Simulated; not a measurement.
# Tc of Sr (Fm-3m) from its phonons

Wanted: λ, ω_log and Tc of Sr (Fm-3m). The cell shown first is a relaxed one, from steps not shown here.

Main program and level: unnamed code; DFT PBE, scalar-relativistic, plane waves, PAW.

## Step 1: The cell after earlier relaxation steps

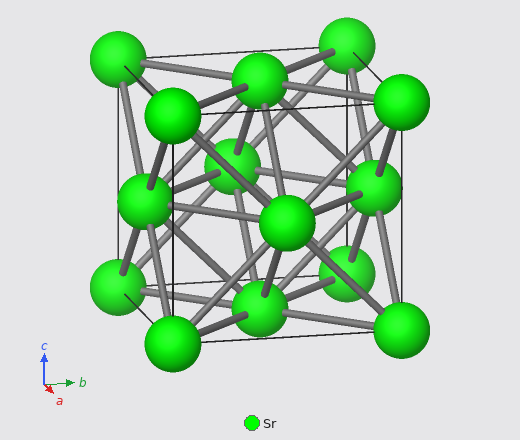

Start, viewed slightly off an axis; strontium green. This picture shows the conventional cell, with its axes. Some periodic images of atoms are drawn too.

As a file:

```cif
data_structure
_symmetry_space_group_name_H-M 'Fm-3m'
_symmetry_Int_Tables_number 225
_cell_length_a 6.0210
_cell_length_b 6.0210
_cell_length_c 6.0210
_cell_angle_alpha 90.000
_cell_angle_beta 90.000
_cell_angle_gamma 90.000
_cell_volume 218.28
loop_
_atom_site_label
_atom_site_type_symbol
_atom_site_symmetry_multiplicity
_atom_site_Wyckoff_symbol
_atom_site_fract_x
_atom_site_fract_y
_atom_site_fract_z
_atom_site_occupancy
Sr1 Sr 4 a 0.00000 0.00000 0.00000 1
```

## Step 2: Electron–phonon run: q 2×2×2, k 6×6×6, scattering 12×12×12

The run that gives the couplings also evaluates McMillan's and Allen and Dynes's formulas and, where asked, the Eliashberg equations, over a range of μ*.

Input file input.yaml:

```yaml
crystal:
  lattice:
    - [0.0, 3.0105140897, 3.0105140897]
    - [3.0105140897, 0.0, 3.0105140897]
    - [3.0105140897, 3.0105140897, 0.0]
  atoms:
    - { symbol: Sr, position: [0.0, 0.0, 0.0] }
kpoints:
  mp_grid: { grid: [6, 6, 6] }
hamiltonian:
  xc: pbe
scf:
  occupations: { method: methfessel_paxton, width: 0.2 }
output:
  eigenvalues: true
phonons:
  method: dfpt
  qmesh: [2, 2, 2]
  temperatures: { t_max: 1000, t_step: 50 }
  qpath:
    path:
      - [[0.0, 0.0, 0.0], [0.5, 0.0, 0.5], [0.625, 0.25, 0.625]]
      - [[0.375, 0.375, 0.75], [0.0, 0.0, 0.0], [0.5, 0.5, 0.5], [0.5, 0.25, 0.75], [0.5, 0.0, 0.5]]
    npoints: 10
  electrical_resistivity:
    mesh: [12, 12, 12]
    temperatures: [20.0, 50.0, 80.0, 100.0, 150.0, 200.0, 273.0, 300.0, 400.0, 500.0, 600.0, 800.0]
  superconductivity: { mesh: [12, 12, 12] }
```

Launch:

```
$ dft run input.yaml --threads 4 --pin off --max-ram 10240MiB --backend cpu --events-out ev --progress --plain --runs-dir out
```

Numbers of over 12 decimals in the logs are rounded to 6 here.

The log of the run:

```text
Engine: dft, aarch64-unknown-linux-gnu
Pseudopotentials: kind: paw
Pseudopotential: Sr, paw, valence charge 10, recommended cutoff 420 eV (normal), Sr.paw
Functional definition: PBE
  parameter kappa = 0.804
  parameter beta = 0.066725
  exchange = pbe_x(kappa = kappa, mu = beta*pi^2/3)
  correlation = pbe_c(beta = beta)
Crystal: 1 atoms, lattice volume = 54.570 Å³
Basis set: ecut = 420 eV, 1067 PW (Γ), exchange–correlation on 60×60×60 points (8 copies of the dense FFT grid, shifted against one another)
Bands: 9, of which v1, the nominal top of the filled ones, is band 5 counted from 1 (4 counted from 0)
Symmetry: 48 space group operations
k-points: 16 of 216
Non-local potential: Sr, projectors of the file, l = 0: 3, l = 1: 2, l = 2: 2
PAW form: soft (Blöchl's): semilocal exchange-correlation on the pseudo side does not see the compensation charge
PAW one-centre angular grid: Sr, 110 points (default); XC on 64 Gauss nodes
Initial density: superposition of atomic densities (neutral atoms: chi_scale 0, normalization atom), corrected by the library's trained network
Initial wavefunctions: pseudopotential atomic-orbital guess
Functional: x = pbe(κ = 0.804, μ = 0.219515), c = pbe(β = 0.066725)
SCF iter   1: F=—  HF=-3544.198442 eV  |F-HF|=—  |Δ(HF+E_count)|=         —  Δρ=7.99e-4  dr2=4.54e-4  ethr=1.77e-3  ⟨swp⟩=6.2  Hψ=1209  notcnv=0
preconditioner: auto → none  [metal: Δε(μ)=0.026 eV  Ē_g=3.489 eV  σ=0.200 eV  W_gap=0.11  n_scr=8 (ndim 8)  ℏωp=7.1 eV  f_vac=0.000  D(μ)=2.34/eV (n_scr^D=14)  sad-step TF]
SCF iter   2: F=—  HF=-3544.199099 eV  |F-HF|=—  |Δ(HF+E_count)|=   6.57e-4  S|Δr|=    0.00e0  Δρ=4.48e-4  dr2=1.79e-4  ethr=4.54e-6  ⟨swp⟩=3.2  Hψ=403  notcnv=0
SCF iter   3: F=—  HF=-3544.199150 eV  |F-HF|=—  |Δ(HF+E_count)|=   5.06e-5  S|Δr|=    0.00e0  Δρ=1.83e-4  dr2=2.49e-5  ethr=1.79e-6  ⟨swp⟩=1.0  Hψ=144  notcnv=0
SCF iter   4: F=—  HF=-3544.199141 eV  |F-HF|=—  |Δ(HF+E_count)|=   8.88e-6  S|Δr|=    0.00e0  Δρ=9.72e-5  dr2=3.16e-6  ethr=2.49e-7  ⟨swp⟩=2.3  Hψ=214  notcnv=0
SCF iter   5: F=—  HF=-3544.199148 eV  |F-HF|=—  |Δ(HF+E_count)|=   6.96e-6  S|Δr|=    0.00e0  Δρ=2.48e-5  dr2=1.51e-7  ethr=3.16e-8  ⟨swp⟩=3.0  Hψ=221  notcnv=0
SCF iter   6: F=—  HF=-3544.199145 eV  |F-HF|=—  |Δ(HF+E_count)|=   3.05e-6  S|Δr|=    0.00e0  Δρ=4.52e-6  dr2=6.11e-9  ethr=1.51e-9  ⟨swp⟩=1.4  Hψ=169  notcnv=0
SCF iter   7: F=—  HF=-3544.199145 eV  |F-HF|=—  |Δ(HF+E_count)|=   2.51e-9  S|Δr|=    0.00e0  Δρ=6.22e-7  dr2=1.50e-10  ethr=6.11e-11  ⟨swp⟩=2.1  Hψ=195  notcnv=0
SCF iter   8: F=-3544.199145 eV  HF=-3544.199145 eV  |F-HF|=1.36e-12  |Δ(HF+E_count)|=  7.00e-11  S|Δr|=    0.00e0  Δρ=5.76e-8  dr2=1.02e-12  ethr=1.00e-12  ⟨swp⟩=5.0  Hψ=748  notcnv=0
SCF 1 converged in 8 iterations: F = -3544.199145 eV  dr2 = 1.02e-12
  greatest PAW one-centre occupation: 0.988 electrons in one spin orbital (limit 2), on the Sr atom at site 0 (counted from 0), in its partial waves of l = 0
NSCF: frozen V_eff on 16 k-points
NSCF: frozen V_eff on 30 k-points
DFPT response loops at q = (0, 0, 0) (fractional): preconditioner auto → Kerker (q_TF=auto, 2.056 Å⁻¹) (partly filled bands, converged f_vac=0.000); β = 1.00, the filter's whole step (`scf.mixing.beta` (0.50) is not read by the response loops under this deck's `scf.mixing.preconditioner`; to damp them name `kerker` or `kerker_dos`, under which they read `scf.mixing.beta`, and type it under 1.00, their step now; both keys bind the ground state too); Broyden in place of MSR1
NSCF: frozen V_eff on 136 k-points
DFPT response loops at q = (0, 0, -0.5) (fractional): mixed as the last ones told, above
NSCF: frozen V_eff on 92 k-points
DFPT response loops at q = (0, -0.5, -0.5) (fractional): mixed as the last ones told, above
SCF iter   1: F=—  HF=-3544.198442 eV  |F-HF|=—  |Δ(HF+E_count)|=         —  Δρ=7.99e-4  dr2=4.54e-4  ethr=1.77e-3  ⟨swp⟩=6.2  Hψ=1209  notcnv=0
SCF iter   2: F=—  HF=-3544.199099 eV  |F-HF|=—  |Δ(HF+E_count)|=   6.57e-4  S|Δr|=    0.00e0  Δρ=4.48e-4  dr2=1.79e-4  ethr=4.54e-6  ⟨swp⟩=3.2  Hψ=403  notcnv=0
SCF iter   3: F=—  HF=-3544.199150 eV  |F-HF|=—  |Δ(HF+E_count)|=   5.06e-5  S|Δr|=    0.00e0  Δρ=1.83e-4  dr2=2.49e-5  ethr=1.79e-6  ⟨swp⟩=1.0  Hψ=144  notcnv=0
SCF iter   4: F=—  HF=-3544.199141 eV  |F-HF|=—  |Δ(HF+E_count)|=   8.88e-6  S|Δr|=    0.00e0  Δρ=9.72e-5  dr2=3.16e-6  ethr=2.49e-7  ⟨swp⟩=2.3  Hψ=214  notcnv=0
SCF iter   5: F=—  HF=-3544.199148 eV  |F-HF|=—  |Δ(HF+E_count)|=   6.96e-6  S|Δr|=    0.00e0  Δρ=2.48e-5  dr2=1.51e-7  ethr=3.16e-8  ⟨swp⟩=3.0  Hψ=221  notcnv=0
SCF iter   6: F=—  HF=-3544.199145 eV  |F-HF|=—  |Δ(HF+E_count)|=   3.05e-6  S|Δr|=    0.00e0  Δρ=4.52e-6  dr2=6.11e-9  ethr=1.51e-9  ⟨swp⟩=1.4  Hψ=169  notcnv=0
SCF iter   7: F=—  HF=-3544.199145 eV  |F-HF|=—  |Δ(HF+E_count)|=   2.51e-9  S|Δr|=    0.00e0  Δρ=6.22e-7  dr2=1.50e-10  ethr=6.11e-11  ⟨swp⟩=2.1  Hψ=195  notcnv=0
SCF iter   8: F=-3544.199145 eV  HF=-3544.199145 eV  |F-HF|=9.09e-13  |Δ(HF+E_count)|=  7.00e-11  S|Δr|=    0.00e0  Δρ=5.72e-8  dr2=9.94e-13  ethr=1.00e-12  ⟨swp⟩=1.4  Hψ=434  notcnv=0
SCF 2 converged in 8 iterations: F = -3544.199145 eV  dr2 = 9.94e-13
NSCF: frozen V_eff on 72 k-points
SCF converged after 8 iterations
Stability not checked: this state was not tested for a lower state beside it, because cold or Methfessel-Paxton smearing, or corrected tetrahedra, fill the levels in a way that the test cannot read (fill_not_monotonic; see scf.lower_state_search)
Free energy (F): -3544.199145 eV
Harris-Foulkes:  -3544.199145 eV  (|F-HF|=1.36e-12)
Internal energy: -3544.191333 eV  (E = F + TS)
E sigma→0 (E₀):  -3544.197192 eV
Entropy (-TS):   -0.007812 eV (-7.812 meV/atom)
Fermi energy:    5.128647 eV
Step filling:    the computed levels leave a gap of 0.0279 eV = 0.1 smearing widths at the electron count; against every level under it full and every level over it empty, smearing changes F+E_penalty+E_count by -6.949 meV and its σ→0 estimate by -4.996 meV
--- Per-component energies (eV) ---
  E_band       = -135.549093
  E_kinetic    = 241.584942
  E_local      = -768.781677  (includes V_loc(G=0)·N_el)
  E_nonlocal   = 202.822389
  E_hartree    = 194.422108
  E_xc         = -171.277703
  E_vxc        = -159.316478  (∫ρ·V_xc dr)
  E_paw        = -2694.712932  (= ΣΔE_a)
  E_vpaw       = -40.702462  (= ΣTr[D̂ρ^β])
  E_aug_tail   = -0.000001  (compensation charges beyond the density's cutoff)
  E_ewald      = -548.248459
  E_smearing   = -0.007812  (= −TS)
  E_closure    = 0.000000  (closes the sum)
  Σ components = -3544.199145   (vs F -3544.199145, Δ=0.00e0)
--- Band table (eV; the first three rows and the last of 16) ---
[...]
200.00      1.2858e1              no      1.2858e1      1.2858e1      1.2858e1        1.5186e1          1.2554e1
    273.00      1.6461e1              no      1.6461e1      1.6461e1      1.6461e1        1.9836e1          1.6117e1
    300.00      1.7696e1              no      1.7696e1      1.7696e1      1.7696e1        2.1487e1          1.7343e1
    400.00      2.1933e1              no      2.1933e1      2.1933e1      2.1933e1        2.7413e1          2.1579e1
    500.00      2.5750e1              no      2.5750e1      2.5750e1      2.5750e1        3.3200e1          2.5431e1
    600.00      2.9282e1              no      2.9282e1      2.9282e1      2.9282e1        3.9032e1          2.9021e1
    800.00      3.5743e1              no      3.5743e1      3.5743e1      3.5743e1        5.0996e1          3.5628e1
  mean free path at 20 K (of a tensor a third of its trace): 954 nm by what each carries, 653 by the Fermi surface alone
  mean free path at 50 K (of a tensor a third of its trace): 117 nm by what each carries, 87.1 by the Fermi surface alone
  mean free path at 80 K (of a tensor a third of its trace): 65.7 nm by what each carries, 48.4 by the Fermi surface alone
  mean free path at 100 K (of a tensor a third of its trace): 53.6 nm by what each carries, 38.8 by the Fermi surface alone
  mean free path at 150 K (of a tensor a third of its trace): 38.3 nm by what each carries, 27.0 by the Fermi surface alone
  mean free path at 200 K (of a tensor a third of its trace): 30.4 nm by what each carries, 21.3 by the Fermi surface alone
  Hall coefficient in a weak field at 200 K (a third of the trace): 5.783e-10 m³/C (as a tensor it moves by 22.4 % between the two finest meshes); by each state's relaxation time: 5.137e-10 m³/C; by a constant relaxation time: -1.437e-9 m³/C
  mean free path at 273 K (of a tensor a third of its trace): 23.9 nm by what each carries, 16.6 by the Fermi surface alone
  Hall coefficient in a weak field at 273 K (a third of the trace): 9.785e-10 m³/C (as a tensor it moves by 35.2 % between the two finest meshes); by each state's relaxation time: 9.165e-10 m³/C; by a constant relaxation time: -7.327e-10 m³/C
  mean free path at 300 K (of a tensor a third of its trace): 22.3 nm by what each carries, 15.4 by the Fermi surface alone
  Hall coefficient in a weak field at 300 K (a third of the trace): 1.044e-9 m³/C (as a tensor it moves by 27.1 % between the two finest meshes); by each state's relaxation time: 9.830e-10 m³/C; by a constant relaxation time: -5.735e-10 m³/C
  mean free path at 400 K (of a tensor a third of its trace): 18.1 nm by what each carries, 12.5 by the Fermi surface alone
  Hall coefficient in a weak field at 400 K (a third of the trace): 1.123e-9 m³/C (as a tensor it moves by 26.7 % between the two finest meshes); by each state's relaxation time: 1.068e-9 m³/C; by a constant relaxation time: -2.202e-10 m³/C
  mean free path at 500 K (of a tensor a third of its trace): 15.5 nm by what each carries, 10.6 by the Fermi surface alone
  Hall coefficient in a weak field at 500 K (a third of the trace): 1.105e-9 m³/C (as a tensor it moves by 22.6 % between the two finest meshes); by each state's relaxation time: 1.057e-9 m³/C; by a constant relaxation time: (none: it, or that of a finer mesh, parts from a neighbouring mesh's by over half of the finer one's)
  mean free path at 600 K (of a tensor a third of its trace): 13.6 nm by what each carries, 9.34 by the Fermi surface alone
  Hall coefficient in a weak field at 600 K (a third of the trace): 1.055e-9 m³/C (as a tensor it moves by 22.0 % between the two finest meshes); by each state's relaxation time: 1.013e-9 m³/C; by a constant relaxation time: (none: it, or that of a finer mesh, parts from a neighbouring mesh's by over half of the finer one's)
  mean free path at 800 K (of a tensor a third of its trace): 11.1 nm by what each carries, 7.65 by the Fermi surface alone
  Hall coefficient in a weak field at 800 K (a third of the trace): 9.509e-10 m³/C (as a tensor it moves by 18.3 % between the two finest meshes); by each state's relaxation time: 9.190e-10 m³/C; by a constant relaxation time: (none: it, or that of a finer mesh, parts from a neighbouring mesh's by over half of the finer one's)
  the resistivity times a path that all electrons share, by the Fermi surface of the deck's mesh alone (a third of the trace): 2.734e-15 Ω·m²
  not converged in the mesh (λ; λ_tr; the resistivity at 20 K by 133.87 %; the resistivity at 50 K by 149.05 %; the resistivity at 80 K by 113.69 %; the resistivity at 100 K by 87.68 %; the resistivity at 150 K by 46.17 %; the resistivity at 200 K by 27.15 %; the resistivity at 273 K by 15.16 %; the resistivity at 300 K by 13.22 %; the resistivity at 400 K by 8.74 %; the resistivity at 500 K by 7.85 %; the resistivit [...]
  vibrations of 8 cells: unjudged by the run; compare a larger repeat
  the changes of the potential over all sites missed a rigid shift's by 0.00 % (the site terms' by 0.31 %)
  between the force constants' wavevectors the phonons are obtained by Fourier interpolation alone: along a vector of fewer than three repeats the shortest translation of the supercell is 8.515 Å, and under 10.644 Å the phonon self-energy is left out by default: enlarge phonons.supercell (under dfpt, phonons.qmesh)
--- Superconductivity: potentials and phonons of a 2×2×2 supercell ---
           mesh         λ    ħω_log (meV)  μ* declared at (meV)
       12×12×12    0.1637           7.929                8.961
          6×6×6    0.3915           8.735                9.365
          3×3×3    0.1258           8.534                9.188
  λ by the species' shares of the modes' patterns: Sr 0.1637
  with the Fermi level up to 12.5 meV (the hardest mode) off, states and modes as they are: density of states 0.5190 to 1.2640 /eV of one spin and cell, λ 0.0887 to 0.1746
  transition temperature on the deck's mesh (K), isotropic and anisotropic, restricted to the Fermi surface (FSR) and over the full bandwidth (FBW), and the last with the density of states resolved in a narrower window:
        μ*   McMillan   Allen–Dynes      iso. FSR      iso. FBW    aniso. FSR    aniso. FBW  narrow window
      0.08      0.000         0.000    none_found    none_found    none_found    none_found     none_found
      0.10      0.000         0.000    none_found    none_found    none_found    none_found     none_found
      0.12      0.000         0.000    none_found    none_found    none_found    none_found     none_found
      0.13      0.000         0.000    none_found    none_found    none_found    none_found     none_found
      0.14      0.000         0.000    none_found    none_found    none_found    none_found     none_found
      0.16          -             -    none_found    none_found    none_found    none_found     none_found
      0.20          -             -    none_found    none_found    none_found    none_found     none_found
  none_found: no transition down to 0.1 K
  isotope coefficients −∂ln Tc/∂ln M under μ* = 0.13, the force constants as they are, of the isotropic transitions restricted to the Fermi surface and over the full bandwidth: Sr - and -
  not converged in the mesh (λ, the transition temperature): between neighbouring meshes, the two finest first, λ moves by 139.16 % and 67.86 % and the anisotropic transition temperature over the full bandwidth at μ* = 0.13 by (not known) and (not known); converged means that the two finest part by at most 2.00 % and 5.00 %
  vibrations of 8 cells: unjudged by the run; compare a larger repeat
  the changes of the potential over all sites missed a rigid shift's by 0.00 % (the site terms' by 0.31 %)
  between the force constants' wavevectors the phonons are obtained by Fourier interpolation alone: along a vector of fewer than three repeats the shortest translation of the supercell is 8.515 Å, and under 10.644 Å the phonon self-energy is left out by default: enlarge phonons.supercell (under dfpt, phonons.qmesh)
```

Run time: 14 s. Hardware: 4 threads of Arm Neoverse V1, shared host; peak memory 0.53 GiB; 48 s of CPU time.

This step gave:

```
gap by band count                                                              : 0.02794 eV
volume per atom                                                                : 54.57 Å³
metallic on mesh                                                               : no
gap on the k-mesh                                                              : 0.02794 eV
direct gap on mesh                                                             : 0.02794 eV
VBM k                                                                          : 0.1667, 0.3333, -0.3333
CBM k                                                                          : 0.1667, 0.3333, -0.3333
zero point energy                                                              : 0.01268 eV/cell
share of imaginary modes in the plain interpolation between solved wavevectors : 0
highest frequency, solved or plainly interpolated                              : 100.5 cm⁻¹
Debye temperature (second moment)                                              : 131 K
resistivity at 300 K                                                           : 17.7 μΩ cm
coupling constant λ                                                            : 0.1637
density of states at the Fermi level                                           : 1.163 states/eV a spin and cell
log mean phonon energy ħω_log                                                  : 7.929 meV
transport coupling constant λ_tr                                               : 0.1967, 0.1967, 0.1967 (xx, yy, zz)
```

An empty cell: under 1 mK by a formula, or no transition down to the floor of the Eliashberg search. Transition temperatures:

```
  μ*  McMillan Tc (K)  Allen–Dynes Tc (K)
0.08                -                   -
 0.1                -                   -
0.12                -                   -
0.13                -                   -
0.14                -                   -
0.16                -                   -
 0.2                -                   -
```

(Part 1 of 2 ends here.)

[Logs are printed without paths, hosts, clocks, repeated set-up lines and the standing remarks that a program may print on its own settings, such as how far it seeks lower states.]

[Hosts, paths, dates, database ids (printed as entryN), source tags and the programs' standing remarks are cut or masked in the printed files.]
